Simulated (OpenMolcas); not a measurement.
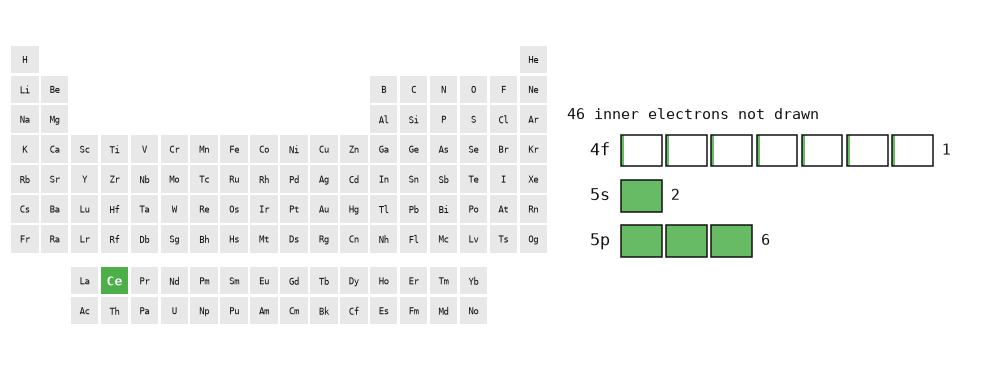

**Figure 1.** Left, the place of cerium in the periodic table; right, the outer shells of the leading configuration of the lowest level: a box for each of the 2l + 1 orbitals, shaded by the share of the shell that is filled, with the electron count at the right.

# Multiconfigurational calculation for Ce³⁺

Ce³⁺, among 7 point charges of −2 e at 2.7 Å, pentagonal bipyramid (D5h), axial distortion 0.98, whose field is part of the energies. Computed at this level: state-averaged CASSCF, active space 1 electron in the shell 4f, basis ANO-RCC-VDZP, DKH2 scalar Hamiltonian, spin-orbit coupling by RASSI with atomic mean-field integrals (OpenMolcas).

## Input file
```
&GATEWAY
Coord
1

Ce 0.0 0.0 0.0
Basis=ANO-RCC-VDZP
Group=NoSym
NoMove
AngMom=0.0 0.0 0.0
AMFI
XField
7 Angstrom 0
2.700000 0.000000 0.000000 -2.000000
0.834346 2.567853 0.000000 -2.000000
-2.184346 1.587020 0.000000 -2.000000
-2.184346 -1.587020 0.000000 -2.000000
0.834346 -2.567853 0.000000 -2.000000
0.000000 0.000000 2.646000 -2.000000
0.000000 0.000000 -2.646000 -2.000000
&SEWARD
&RASSCF
FileOrb=start.orb
Symmetry=1
Spin=2
nActEl=1 0 0
Inactive=27
Ras2=7
CIRoot=7 7 1
SDav=7
CIMx=300
Iter=120 100
PrWF=0.3
OrbListing=Nothing
MaxOrb=0
>>> COPY $Project.JobIph JOB001
&RASSI
NrOfJobIphs=1 7
1 2 3 4 5 6 7
IphNames
JOB001
EJob
SpinOrbit
DIPRint=1.0
SOCoupling=1000.0
Subsets=2
Property=9
'ANGMOM' 1 'ANGMOM' 2 'ANGMOM' 3 'MLTPL  1' 1 'MLTPL  1' 2 'MLTPL  1' 3
'AMFI' 1 'AMFI' 2 'AMFI' 3
SOProperty=3
'ANGMOM' 1 'ANGMOM' 2 'ANGMOM' 3
```

The file start.orb holds starting orbitals from an earlier step. A driver script formed the levels outside the program, from RASSI's spin-orbit matrix and the active-space energies, averaged over the components of each term or state.

Hardware: 1 thread of Intel Xeon @ 2.90GHz (Ice Lake), 64 GiB of memory available, shared host.

Run as:
```bash
OMP_NUM_THREADS=1 MOLCAS_MEM=2252 MOLCAS_PROJECT=a pymolcas a.inp > a.log  # once for each step of the input, in one work folder
```

## The program's output (extracts)
```
--- SEWARD ---
Basis set label: CE.ANO-RCC...7S6P4D2F1G.

      Electronic valence basis set:
      ------------------
      Associated Effective Charge  58.000000 au
      Associated Actual Charge     58.000000 au
      Nuclear Model: Point charge

      Shell  nPrim  nBasis  Cartesian Spherical Contaminant
         s      25       7        X
         p      22       6        X
         d      15       4                 X
         f      11       2                 X
         g       4       1                 X
                  Relativistic Douglas-Kroll-Hess integrals:
                    - DKH order of Hamiltonian: 2
                    - DKH order of Properties : 0
                  Atomic mean-field integrals
--- RASSCF ---
Wave function specifications:
      -----------------------------

      Number of closed shell electrons          54
      Number of electrons in active shells       1
      Max number of holes in RAS1 space          0
      Max nr of electrons in RAS3 space          0
      Number of inactive orbitals               27
      Number of active orbitals                  7
      Number of secondary orbitals              34
      Spin quantum number                      0.5
      State symmetry                             1
Orbital specifications:
      -----------------------

      Symmetry species                           1
                                                 a
      Frozen orbitals                            0
      Inactive orbitals                         27
      Active orbitals                            7
      RAS1 orbitals                              0
      RAS2 orbitals                              7
      RAS3 orbitals                              0
      Secondary orbitals                        34
      Deleted orbitals                           0
      Number of basis functions                 68
      Number of CSFs                             7
      Number of root(s) required                 7
      Iter CI   SX   CI       RASSCF       Energy    max ROT     max BLB   max BLB  Level Ln srch  Step   QN
          iter iter root      energy       change     param      element    value   shift minimum  type update
 Nr of preliminary CI iterations:   1
      Total energies have been shifted. Add                -8000.00 au
        1   1    8    0  -860.30779441    0.00E+00  -6.06E-02   25  40 1 -9.84E-02*  0.61   0.00    SX    NO
        2   1    8    0  -860.32857608   -2.08E-02*  6.49E-03   25  37 1  2.59E-02*  0.70   0.00    SX    NO
        3   1    7    0  -860.32990786   -1.33E-03*  3.11E-03   25  37 1  1.23E-02*  0.70   0.00    SX    NO
        4   1    7    0  -860.33010539   -1.98E-04*  1.40E-03   25  37 1  5.45E-03*  0.71   0.00    SX    NO
        5   1    6    0  -860.33014572   -4.03E-05*  1.27E-03   25  37 1  2.54E-03*  0.71   1.91    LS   YES
        6   1    6    0  -860.33015754   -1.18E-05* -2.88E-04   27  31 1  6.08E-04*  0.71   1.01    QN   YES
        7   1    5    0  -860.33015849   -9.51E-07* -2.16E-04   27  31 1  3.50E-04*  0.71   1.75    LS   YES
        8   1    5    0  -860.33015871   -2.15E-07*  7.93E-05   20  49 1  1.83E-04*  0.71   1.00    QN   YES
        9   1    5    0  -860.33015877   -6.06E-08*  4.81E-05   27  31 1  8.07E-05   0.71   1.61    LS   YES
       10   1    5    0  -860.33015878   -1.01E-08* -2.55E-05   18  42 1  6.41E-05   0.71   1.00    QN   YES
       11   1    4    0  -860.33015878   -7.44E-09  -6.48E-06   25  57 1 -1.54E-05   0.71   1.24    QN   YES
      Convergence after 11 iterations
       12   1    4    0  -860.33015878   -5.78E-10  -6.48E-06   27  56 1  4.09E-06   0.71   1.24    QN   YES
      Natural orbitals and occupation numbers for root  1
      sym 1:  -0.000000   0.000000   0.000000   0.000000   1.000000  -0.000000  -0.000000
      Natural orbitals and occupation numbers for root  2
      sym 1:   0.000000   1.000000  -0.000000   0.000000  -0.000000   0.000000  -0.000000
      Natural orbitals and occupation numbers for root  3
      sym 1:   1.000000   0.000000  -0.000000   0.000000   0.000000  -0.000000   0.000000
::    RASSCF root number  1 Total energy:  -8860.33211689
::    RASSCF root number  2 Total energy:  -8860.33211689
::    RASSCF root number  3 Total energy:  -8860.33078989
::    RASSCF root number  4 Total energy:  -8860.33078989
::    RASSCF root number  5 Total energy:  -8860.32950353
::    RASSCF root number  6 Total energy:  -8860.32789720
::    RASSCF root number  7 Total energy:  -8860.32789720
--- RASSI ---
SPIN-FREE ENERGIES:
  (Shifted by EMIN (a.u.) =      -8860.3321168944)

 SF State       Relative EMIN(au)   Rel lowest level(eV)    D:o, cm**(-1)      L_eff

     1             0.0000000000        0.0000000000              0.0000         3.0
     2             0.0000000000        0.0000000000              0.0000         3.0
     3             0.0013270023        0.0361095721            291.2433         3.0
     4             0.0013270068        0.0361096954            291.2443         3.0
     5             0.0026133676        0.0711133559            573.5679         3.0
     6             0.0042196951        0.1148237538            926.1160         3.0
     7             0.0042196951        0.1148237538            926.1160         3.0
     Dipole printing threshold changed to   1.00000000E+00

++ Dipole transition strengths (spin-free states):
   -----------------------------------------------
     for osc. strength at least  1.00000000E+00

  ( Max oscillator strength is only    5.4907737354405087E-008 )
--
Eigenvalues of complex Hamiltonian:
   -----------------------------------
  (Shifted by EMIN (a.u.) =      -8860.3321168944)

 SO State       Relative EMIN(au)   Rel lowest level(eV)    D:o, cm**(-1)     J-value

     1            -0.0059295209        0.0000000000              0.0000         2.1
     2            -0.0059295209        0.0000000000              0.0000         2.1
     3            -0.0044730377        0.0396329248            319.6611         2.5
     4            -0.0044730377        0.0396329248            319.6611         2.5
     5            -0.0029832358        0.0801725019            646.6348         1.2
     6            -0.0029832358        0.0801725019            646.6348         1.2
     7             0.0055759345        0.3130793904           2525.1556         2.6
     8             0.0055759345        0.3130793904           2525.1556         2.6
     9             0.0057052096        0.3165971432           2553.5282         3.2
    10             0.0057052096        0.3165971432           2553.5282         3.2
    11             0.0068294133        0.3471882854           2800.2624         3.5
    12             0.0068294133        0.3471882854           2800.2624         3.5
    13             0.0089820040        0.4057632624           3272.7014         1.4
    14             0.0089820040        0.4057632624           3272.7014         1.4
Weights of the five most important spin-orbit-free states for each spin-orbit state.

 SO State  Total energy (au)           Spin-free states, spin, and weights
 -------------------------------------------------------------------------------------------------------
    1        -0.005930       1 0.5  0.3799    2 0.5  0.3799    3 0.5  0.1201    4 0.5  0.1201    7 0.5  0.0000
    2        -0.005930       1 0.5  0.3799    2 0.5  0.3799    3 0.5  0.1201    4 0.5  0.1201    7 0.5  0.0000
    3        -0.004473       5 0.5  0.3730    4 0.5  0.3135    3 0.5  0.3135    2 0.5  0.0000    6 0.5  0.0000
    4        -0.004473       5 0.5  0.3730    4 0.5  0.3135    3 0.5  0.3135    2 0.5  0.0000    6 0.5  0.0000
    5        -0.002983       7 0.5  0.3574    6 0.5  0.3574    1 0.5  0.1426    2 0.5  0.1426    5 0.5  0.0000
    6        -0.002983       7 0.5  0.3574    6 0.5  0.3574    1 0.5  0.1426    2 0.5  0.1426    5 0.5  0.0000
    7         0.005576       2 0.5  0.3574    1 0.5  0.3574    6 0.5  0.1426    7 0.5  0.1426    4 0.5  0.0000
    8         0.005576       2 0.5  0.3574    1 0.5  0.3574    6 0.5  0.1426    7 0.5  0.1426    4 0.5  0.0000
    9         0.005705       3 0.5  0.3799    4 0.5  0.3799    1 0.5  0.1201    2 0.5  0.1201    5 0.5  0.0000
   10         0.005705       3 0.5  0.3799    4 0.5  0.3799    1 0.5  0.1201    2 0.5  0.1201    5 0.5  0.0000
   11         0.006829       5 0.5  0.6270    4 0.5  0.1865    3 0.5  0.1865    6 0.5  0.0000    7 0.5  0.0000
   12         0.006829       5 0.5  0.6270    4 0.5  0.1865    3 0.5  0.1865    6 0.5  0.0000    7 0.5  0.0000
```

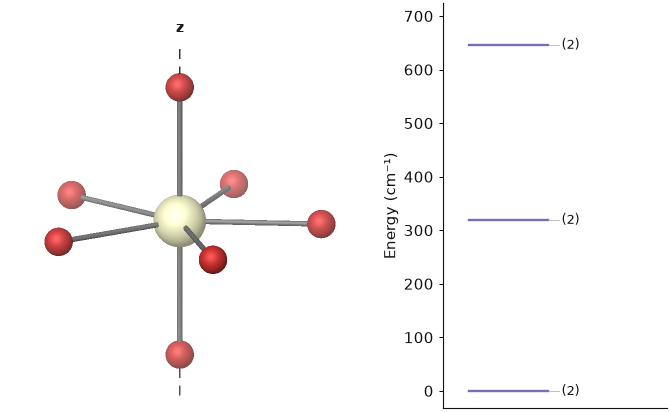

**Figure 2.** Ce³⁺ (4f) among 7 point charges of −2 e at 2.7 Å, arranged as: pentagonal bipyramid (D5h), axial distortion 0.98, with its levels. Labels give the representation in O, Td, D4 or D3 as the site allows (double group for half-integer spin) where it could be assigned and, in brackets, the degeneracy; spin-free states, where drawn, share the zero of the spin-orbit levels. The ground level is a Kramers doublet, 100 % from states of spin multiplicity 2, effective J = 2.50, with |mJ| = 3/2 the largest share (100 %). Its principal g values are 0.00, 0.00 and 2.48, easy-axis. The next level lies at 320 cm⁻¹. The lowest J multiplet spreads over 647 cm⁻¹.

## Results in brief

- outcome: converged
- energy of the lowest spin-free term: −8860.33212 hartree
- energy of the lowest spin-orbit level: −8860.33805 hartree
- largest spread among components of a term: 0.0 cm⁻¹
- wall time: 3.9 s

## Notes

To bear in mind: point charges have no covalency.
